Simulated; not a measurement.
Input

```
crystal:
  lattice:
    - [2.62995, 1.5184023404, 2.0458843589]
    - [-2.62995, 1.5184023404, 2.0458843589]
    - [0.0, -3.0368046809, 2.0458843589]
  atoms:
    - { symbol: Ca, position: [0.0, 0.0, 0.0] }
    - { symbol: Zn, position: [0.5, 0.5, 0.5] }
basis:
  ecutwfc: 520.0
kpoints:
  mp_grid: { grid: [15, 15, 15] }
hamiltonian:
  xc: lda
scf:
  occupations: { method: gaussian, width: 0.15 }
output:
  forces: true
  stress: true
  eigenvalues: true
  write_density: true
  write_potential: true
  elf: true
  volumetric_format: npy
```

Command:

```sh
dft run input.yaml --threads 1 --pin off --max-ram 2048MiB --backend cpu --events-out ev --progress --plain --runs-dir out
```

Below, planes, directions and counts refer to the conventional cell (a = 5.26 Å, b = 5.26 Å, c = 6.14 Å, α = 90.00°, β = 90.00°, γ = 120.00°).

Space group R-3m; a structure from a database of computed crystals, not necessarily the ambient phase; computed pressure about −3 GPa in this cell.

All numbers below come from DFT LDA, scalar-relativistic, plane waves, PAW.

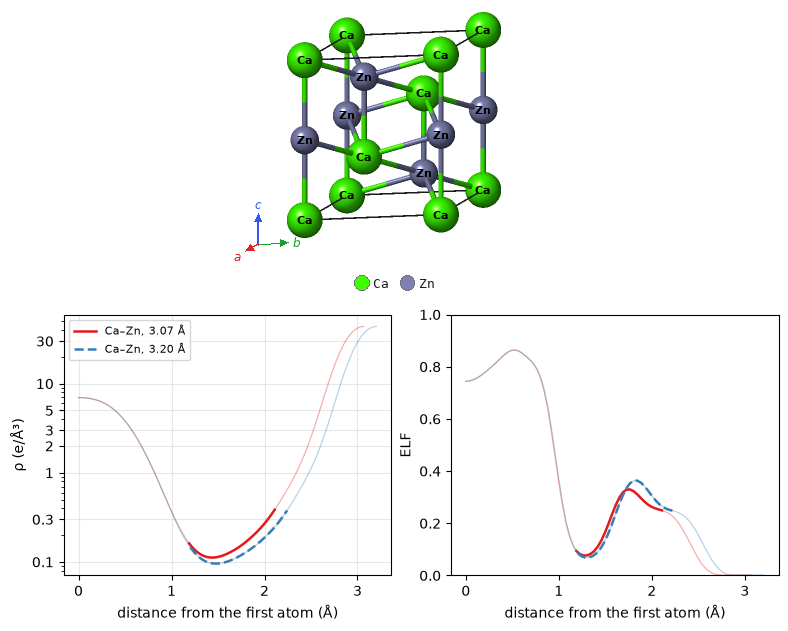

CaZn. Valence charge density (pseudo) and ELF along straight lines between neighbouring atoms. Thin, pale parts lie inside the atomic spheres. The structure is drawn too.

In a PAW calculation such maps are meaningful between the atoms, not at the nuclei.

What can be read from the curves?

Ca–Zn (3.07 Å): ρ at the midpoint is about 0.12 e/Å³; the ELF is about 0.20 at the midpoint; no shared electron pair shows on this line.
Ca–Zn (3.20 Å): ρ at the midpoint is about 0.1 e/Å³; the ELF is about 0.25 at the midpoint (no localised pair shows between them).

The LDA single point behind this (2 atoms in its input) took 20 s (wall time) on one thread of Arm Neoverse V2, with a peak memory of 0.52 GiB. The host was shared, so the time is rough. The program was a development build.
